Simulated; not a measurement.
Input file:

```
crystal:
  lattice:
    - [0.0, 3.105431059, 3.105431059]
    - [3.105431059, 0.0, 3.105431059]
    - [3.105431059, 3.105431059, 0.0]
  atoms:
    - { symbol: Tb, position: [0.5, 0.5, 0.5], spin: 6.0 }
    - { symbol: Sb, position: [0.0, 0.0, 0.0] }
hamiltonian:
  xc: pbe
  pseudopotentials: { kind: paw }
magnetization:
  spin_polarized: true
kpoints:
  mp_grid: { grid: [8, 8, 8] }
scf:
  occupations: { method: fermi_dirac, width: 0.05 }
output:
  forces: true
  stress: true
  eigenvalues: true
  write_density: true
  write_potential: true
  elf: true
  volumetric_format: npy
```

Command:

```sh
dft run input.yaml --threads 2 --pin off --max-ram 5120MiB --backend cpu --events-out ev --progress --plain --runs-dir out
```

Below, planes, directions and counts refer to the conventional cell (a = 6.21 Å, b = 6.21 Å, c = 6.21 Å, α = 90.00°, β = 90.00°, γ = 90.00°).

Space group Fm-3m; the SCF solution may not be the lowest one; no Hubbard U on the f states and no spin–orbit coupling; the program warned that an open shell was started evenly filled; spin-polarised.

These are results of an electronic-structure code, Kohn-Sham DFT of a periodic cell, PBE, built-in PAW, not measurements.

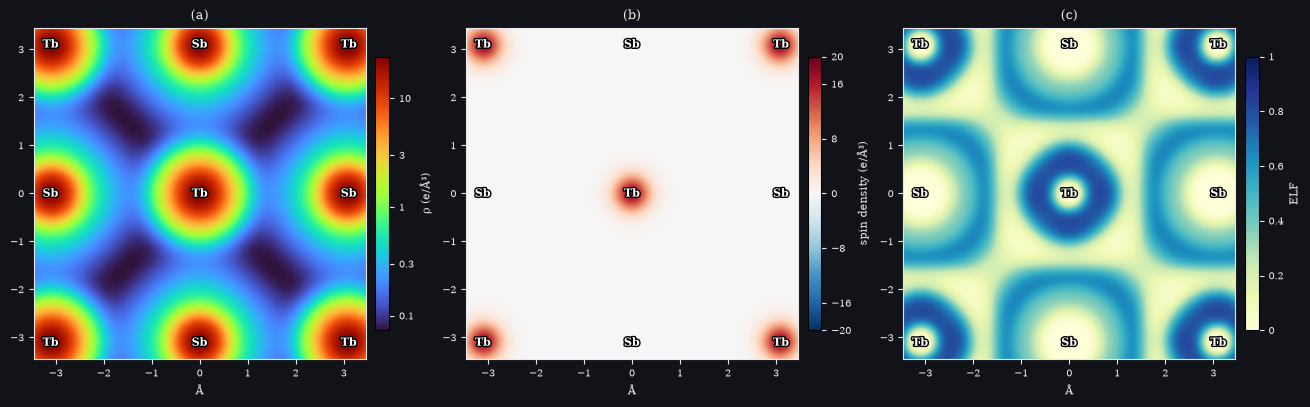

TbSb. (a) valence pseudo-density; (b) magnetisation density (up minus down); (c) ELF on the (010) plane of the conventional cell.

The density is the valence pseudo-density of a PAW calculation; it isn't the true density close to the nuclei.

> Describe what can be read from this map.

Atoms in the plane: Tb and Sb. Tb–Sb (3.11 Å): ρ at the midpoint is about 0.22 e/Å³; the ELF peaks at about 0.60 in the valence shell of Sb, 1.3 Å from its nucleus, and drops to about 0.20 between the two atoms. Between the atoms the lowest density in this plane is 0.07 e/Å³. The features right at Tb lie inside the PAW spheres, where the map follows smoothed inner orbitals and isn't to be read closely. The spin density sits on Tb: +5.9 μB (×4) in one cell of 8 atoms: parallel moments, as they must be, since the calculation's own cell holds one magnetic site. The cell of the calculation (2 atoms) carries 5.9 μB of net spin moment.

Cost: the PBE single point behind this (2 atoms in its input) took 8.1 s (wall time) on 2 threads of Arm Neoverse V1, with a peak memory of 0.37 GiB. The host was shared, and the program was a development build.
